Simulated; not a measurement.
# Charge state +1 of H_i (bond centre, by O) in Na2WO4 (Fd-3m), part 2 of 2

One charge state (+1) of a hydrogen interstitial in Na2WO4 (Fd-3m), run in a cell of 56 host atoms with 1 H put in.

Plane-wave PAW DFT, PBEsol; relaxation and single points of a defect supercell at fixed charge in a uniform background.

So far: Starting point; Geometry, PBEsol.

### Step 2. Geometry, PBEsol (continued)

Level of this step: plane-wave PAW DFT, PBEsol; relaxation of all atoms of a defect supercell at fixed charge in a uniform background.

Relaxation path:

| step | energy less that of the first step (eV) | largest force component (eV/Å) |
| --- | --- | --- |
| 1 | 0.0000 | 61.1787 |
| 2 | -16.3695 | 12.7807 |
| 3 | -20.1846 | 5.6972 |
| 4 | -21.7259 | 2.9474 |
| 5 | -22.3748 | 2.7460 |
| 6 | -22.9517 | 2.8216 |
| 7 | -23.8684 | 4.1304 |
| 8 | -25.0835 | 4.7253 |
| 9 | -25.8950 | 2.7155 |
| 10 | -26.3722 | 1.9531 |
| 11 | -26.5323 | 0.9926 |
| 12 | -26.6132 | 0.3505 |
| 13 | -26.6234 | 0.2894 |
| 14 | -26.6454 | 0.1043 |
| 15 | -26.6477 | 0.0333 |
| 16 | -26.6479 | 0.0387 |
| 17 | -26.6482 | 0.0139 |

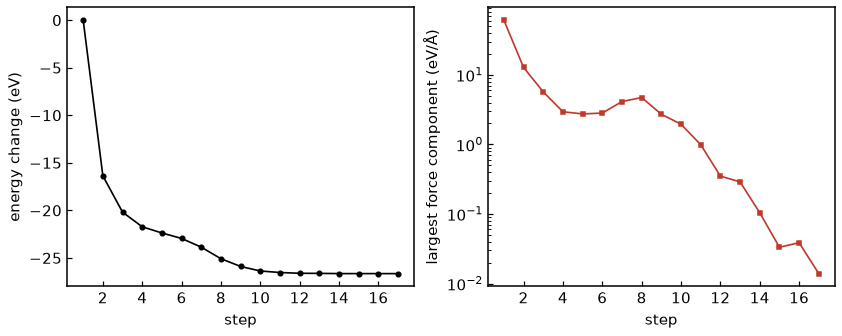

Energy and largest force along the relaxation.

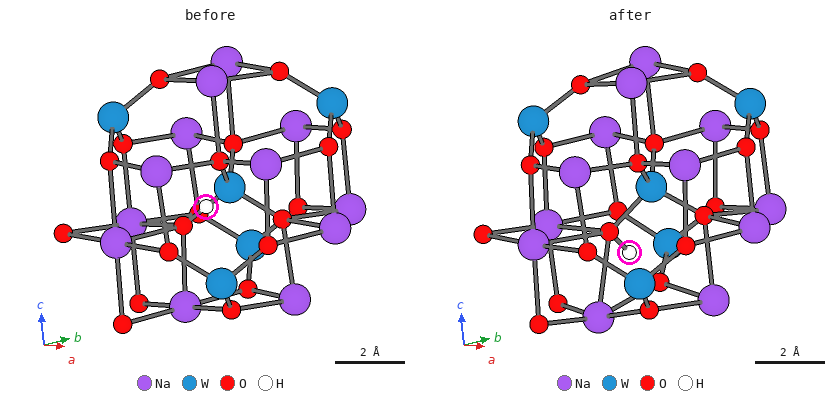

Before and after: the atoms that start within 5 Å of the centre. H57, which moves most, is ringed if it is among them.

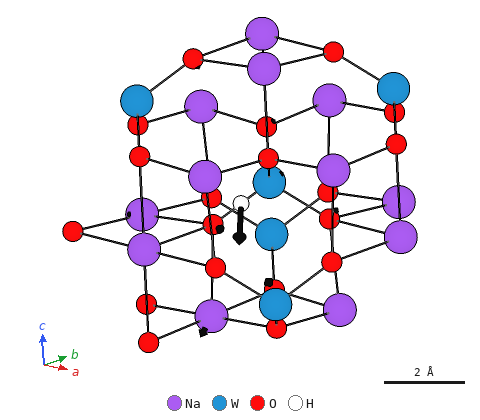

Displacements in the relaxation from the typed sites near the centre, scaled, the mean shift taken out; the longest in the cell stands for 1.65 Å.

The atoms that moved most (Å, from the sites as typed, ahead of the random displacement, the mean shift of all atoms taken out):

| atom | dx | dy | dz | length |
| --- | --- | --- | --- | --- |
| H57 | -0.632 | 0.482 | -1.448 | 1.652 |
| Na9 | -0.005 | -0.238 | -0.256 | 0.350 |
| O26 | 0.013 | -0.219 | 0.267 | 0.346 |
| O53 | -0.011 | 0.256 | -0.186 | 0.316 |
| O52 | 0.073 | 0.089 | 0.141 | 0.182 |
| O34 | -0.023 | 0.037 | 0.118 | 0.126 |
| W24 | 0.060 | 0.078 | 0.060 | 0.115 |
| Na1 | -0.107 | -0.034 | -0.007 | 0.112 |

The largest force component ends at 0.0139 eV/Å, within the tolerance of 0.02 eV/Å. The energy fell by 26.65 eV, counted from the randomly displaced start.

Neighbours of H57 at the end:

| atom | distance (Å) |
| --- | --- |
| O53 | 1.058 |
| O26 | 1.514 |
| Na9 | 2.167 |
| W24 | 2.365 |
| W18 | 2.561 |
| O34 | 2.684 |
| Na1 | 2.754 |
| O52 | 2.756 |

### Step 3. Single point on the relaxed structure

Defect states can disperse in a cell of this size, so the energy is taken again at a 2×2×2 shifted mesh, on the relaxed structure. This run also reports how far each state near the gap is spread.

The sampling is now a 2×2×2 shifted mesh.

qp1.point/input.yaml reads:

```yaml
crystal:
  checkpoint: "../qp1.relax.run"
  host: checkpoint
total_charge: 1
basis:
  ecutwfc: 420
  xc_grid: 2
hamiltonian:
  xc: pbesol
kpoints:
  mp_grid: { grid: [2, 2, 2], shift: [0.5, 0.5, 0.5] }
scf:
  occupations: { method: fermi_dirac, width: 0.01 }
  max_iter: 100
output:
  forces: true
  eigenvalues: true
  charged_corrections:
    epsilon: 2.87
    static_epsilon: 6.09
    defect_position: [0.442943, 0.442943, 0.442943]
  eigenstates: { localisation: true }
  populations: true
  band_densities: [{ bands: [v1, v1] }, { bands: [c1, c1] }]
  write_density: true
  write_potential: true
  volumetric_format: npy
checkpoint:
  read: "../qp1.relax.run"
  write: "../qp1.point.run"
  compress: false
  write_wavefunctions: false
  write_every: 100000
```

Run with:

```
$ dft run input.yaml --threads 4 --pin off --max-ram 7536MiB --backend cpu --events-out ev --progress --plain --runs-dir out
```

Numbers of over 12 decimals in the logs are rounded to 6 here.

What it wrote:

```text
[...]
crystal.checkpoint: the structure is that of <dir>, a `relax` run, at its step 17: its result, under pbesol at a charge of 1 e; 57 atoms read, 0 with a starting moment; crystal.structure_sha256 for this input is
[...]
Crystal: 57 atoms, lattice volume = 755.835 Å³
Basis set: ecut = 420 eV, 14771 PW (Γ), exchange–correlation on 128×128×128 points (8 copies of the dense FFT grid, shifted against one another)
Bands: 281, of which v1, the nominal top of the filled ones, is band 224 counted from 1 (223 counted from 0)
Symmetry: 1 space group operations
[...]
k-points: 4 of 8 (time reversal used)
[...]
Stability of the state it starts from, as read at its close in the unpolarized treatment: not read negative (Ritz values of 1 − χ₀K, real part plus size of imaginary part, from 1.2 to 1.7, by its mixing steps under no symmetry)
[...]
iter 1 solved again at ethr=4.85e-7 eV; its pass at ethr=3.10e-3 eV (dr2=2.17e-3 eV) is discarded
[...]
SCF iter   5: F=-123675.466072 eV  HF=-123675.466072 eV  |F-HF|=4.53e-9  |Δ(HF+E_count)|=   2.02e-8  Δρ=2.25e-6  dr2=3.39e-8  ethr=2.23e-11  ⟨swp⟩=8.8  Hψ=6346  notcnv=0
SCF 1 converged in 5 iterations: F = -123675.466072 eV  dr2 = 3.39e-8
[...]
SCF converged after 5 iterations
Free energy (F): -123675.466072 eV
[...]
Internal energy: -123675.466072 eV  (E = F + TS)
E sigma→0 (E₀):  -123675.466072 eV
Fermi energy:    6.562521 eV
[...]
--- Forces (eV/Å), atoms counted from 1 ---
  atom   1  Na     0.00179786     0.00068231    -0.00007486
  atom   2  Na     0.00004956    -0.00061362    -0.00057081
  [... 2 atoms left out ...]
  atom   5  Na     0.00047174    -0.00023897    -0.00002969
  [... 18 atoms left out ...]
  atom  24  W     -0.00598387    -0.00644773    -0.00426677
  [... 1 atom left out ...]
  atom  26  O      0.00323079     0.00142490     0.00152776
  [... 8 atoms left out ...]
  atom  35  O      0.00176064     0.00179203    -0.00031293
  [... 6 atoms left out ...]
  atom  42  O     -0.00139138    -0.00004822    -0.00000697
  [... 4 atoms left out ...]
  atom  47  O      0.00051043    -0.00072214    -0.00027809
  [... 4 atoms left out ...]
  atom  52  O     -0.00197065    -0.00110138    -0.00090874
  atom  53  O      0.00404793     0.01185238     0.00146975
  [... 3 atoms left out ...]
  atom  57  H     -0.00167335    -0.00422636     0.00159979
  max |Σ_I F_I| component: 7.15e-5 eV/Å
--- Charged-cell corrections in eV (Makov–Payne, q = +1.000 e, ε = 2.870 of the electrons, 6.090 with the ions) ---
[...]
E_corr1          = +0.781392  (monopole, q²α_M/2εL)
  F Makov-Payne    = n/a  (the rows are of the electrons' constant alone; dft place-levels tells what screens the charge)
[...]
--- Band table (eV) ---
[...]
[... further k-points left out ...]
--- Löwdin populations: 57 sites ---
  site symbol       q [e]
     0     Na      8.2580
     1     Na      8.2599
  [... 2 atoms left out ...]
     4     Na      8.2565
  [... 18 atoms left out ...]
    23      W     12.2253
  [... 1 atom left out ...]
    25      O      6.7348
  [... 8 atoms left out ...]
    34      O      6.7372
  [... 6 atoms left out ...]
    41      O      6.6564
  [... 4 atoms left out ...]
    46      O      6.6551
  [... 4 atoms left out ...]
    51      O      6.6446
    52      O      6.6926
  [... 3 atoms left out ...]
    56      H      0.6637
  spilling = 0.004565 (of n_electrons = 448.000000)
--- Band densities, each state counted as filled ---
  window                                       electrons  max residual (eV)  cut levels
  bands: [v1, v1]                               2.000000             1.8e-9           0
  bands: [c1, c1]                               2.000000             1.0e-4           0
```

Wall time 43 s (4 threads of Arm Neoverse V2, shared host); peak memory 3.9 GiB; 2.8 min of CPU time.

The column dr2 measures how far the density is from self-consistency, as an energy; F and HF (Harris–Foulkes) agree once it is small.

Under PBEsol at a 2×2×2 shifted mesh the largest force component on this structure is 0.01 eV/Å.

From eigenstates.tsv, first k-point; energies on the run's zero. The participation number counts the atoms that a state is spread over, of 57; bands count from 0.

| spin | band | energy (eV) | occupation | participation | largest share on | share |
| --- | --- | --- | --- | --- | --- | --- |
| both | 218 | 4.322 | 2.00 | 19.8 | O32 | 0.10 |
| both | 219 | 4.339 | 2.00 | 18.7 | O40 | 0.10 |
| both | 220 | 4.359 | 2.00 | 16.0 | O40 | 0.13 |
| both | 221 | 4.398 | 2.00 | 21.6 | O40 | 0.10 |
| both | 222 | 4.415 | 2.00 | 22.0 | O36 | 0.09 |
| both | 223 | 4.422 | 2.00 | 19.9 | O43 | 0.09 |
| both | 224 | 8.703 | 0.00 | 3.6 | W24 | 0.49 |
| both | 225 | 9.042 | 0.00 | 3.2 | W24 | 0.52 |
| both | 226 | 9.424 | 0.00 | 4.4 | W18 | 0.44 |
| both | 227 | 9.533 | 0.00 | 4.0 | W18 | 0.47 |
| both | 228 | 9.748 | 0.00 | 18.9 | W17 | 0.14 |

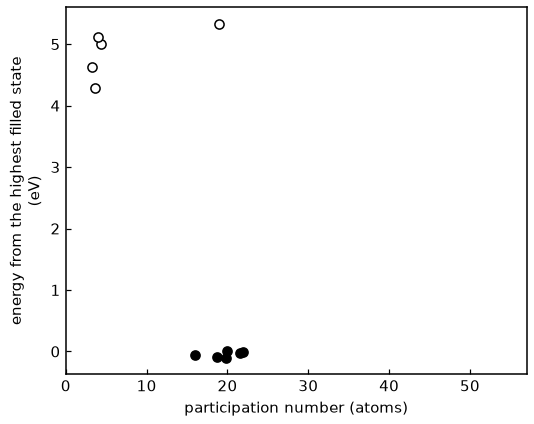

States next to the filling edge at the first k-point: energy against spread. Filled marks are occupied, open marks empty.

Under PBEsol at the first k-point of a 2×2×2 shifted mesh, the highest filled state is spread over 20 of 57 atoms, and the lowest empty one, 4.28 eV above it, is spread over 4 of 57 atoms.

Löwdin populations of the atoms near the centre, and their excess over far atoms of the same element, which can also hold differences between inequivalent host sites (the log counts sites from 0):

| atom | distance from the centre (Å) | electrons | excess |
| --- | --- | --- | --- |
| O53 | 0.91 | 6.693 | -0.038 |
| W24 | 1.02 | 12.225 | -0.031 |
| H57 | 1.66 | 0.664 | - |
| O47 | 2.24 | 6.655 | -0.075 |
| O42 | 2.32 | 6.656 | -0.074 |
| O52 | 2.35 | 6.645 | -0.086 |
| O26 | 3.05 | 6.735 | 0.004 |
| Na5 | 3.07 | 8.257 | -0.002 |

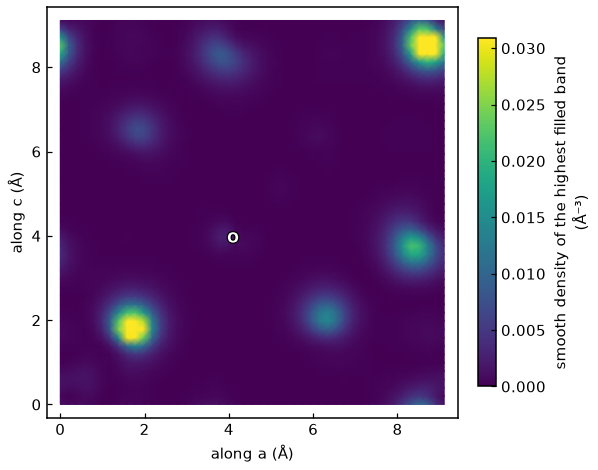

Smooth density of the highest filled band in the ac plane at fractional y = 0.443, through the centre, with atoms of O within 0.45 Å of it.

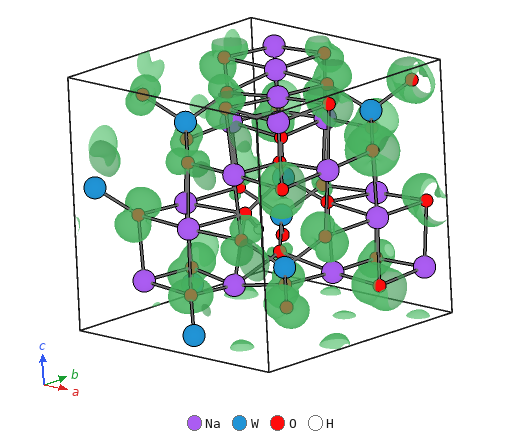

Surface of smooth density of the highest filled band = 0.0094 Å⁻³, which holds about 70 % of the integral of its size.

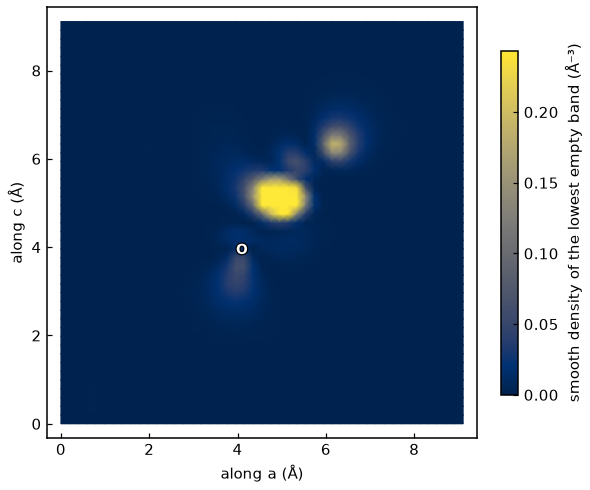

Smooth density of the lowest empty band in the ac plane at fractional y = 0.443, through the centre, with atoms of O within 0.45 Å of it.

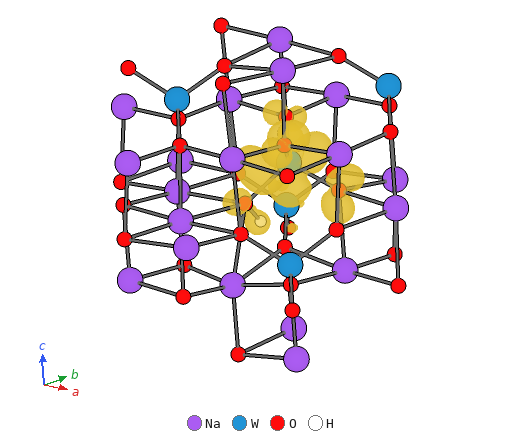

Surface of smooth density of the lowest empty band = 0.043 Å⁻³, which holds about 70 % of the integral of its size. Atoms within 5.5 Å of the centre are drawn.

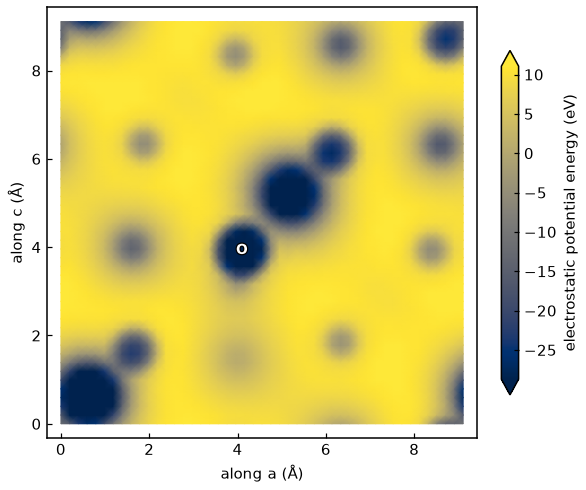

Electrostatic potential energy in the ac plane at fractional y = 0.443, through the centre, with atoms of O within 0.45 Å of it. With pseudopotentials it is smooth inside the atoms' cores, unlike the true potential.

From the caveats of place-levels on the PBEsol run of this state at a 2×2×2 shifted mesh, each cut to its opening words:

- charge +1: it parts from the run at its places by a charge that spreads by about 1.7 Å along one vector (1.6 Å or more is wide), by its potential at epsilon 2.87, taken [...]
- charge +1: its alignment with the host at atomic sites is doubtful: the mean over the far sites moves by +0.0845 eV from their farther parts to their nearer, more than [...]
- charge +1: its displacements don't fall off away from the defect: farther atoms stand 0.044 Å off the host's places

### Step 4. Outcome

| Property | Result |
| --- | --- |
| charge | +1 |
| total moment | none, the run has no spin polarisation |
| energy gained in the first finished relaxation of this state as set up | 26.65 eV, from the start as set up |
| largest displacement from the places given at the start | 1.65 Å |
| neighbours of H57 | O 1.06, O 1.51, Na 2.17, W 2.36, W 2.56, O 2.68 Å |
| highest filled state at the first k-point | spread over 20 of 57 atoms |
| lowest empty state at the first k-point | 4.28 eV above it, spread over 4 of 57 atoms |

At charge +1 the cell relaxes by 26.65 eV from its start (a figure that depends in part on that start) in its first finished relaxation; after the last one (PBEsol) atoms stand up to 1.65 Å from the places given at the start; at the first k-point the highest filled state is spread over 20 of 57 atoms and the lowest empty one lies 4.28 eV above it. place-levels (PBEsol) holds charge +1 at 0 μB, and puts (+1/0) at 3.77 eV above the valence top, with a gap of 4.98 eV. The energy fell by 26.648 eV from the randomly displaced start; against the sites as typed, H57 ends farthest off, by 1.65 Å, once the mean shift is taken out. H57 ends 1.66 Å from where it was put, so the defect's name tells the start alone. Against a neutral run at the same places, place-levels reads the difference in charge as wide (1.74 Å where it is widest against the cell, wide from 1.58 Å); the carrier so read can be that of either run. Limits: PBEsol makes the gap too small and tends to spread out bound carriers; spin–orbit coupling, which can matter with heavy atoms, is left out.

[Logs are printed without paths, hosts, clocks, repeated set-up lines and the standing remarks that a program may print on its own settings, such as how far it seeks lower states.]

[Hosts, paths, dates, database ids (printed as entryN), source tags and the programs' standing remarks are cut or masked in the printed files.]

[A defect's name tells the site on which it was built; relaxed atoms can leave that site.]

[For some hosts the program warned that the k-mesh of the response run may be too coarse for force constants and the static dielectric constant; such warnings are not shown here.]
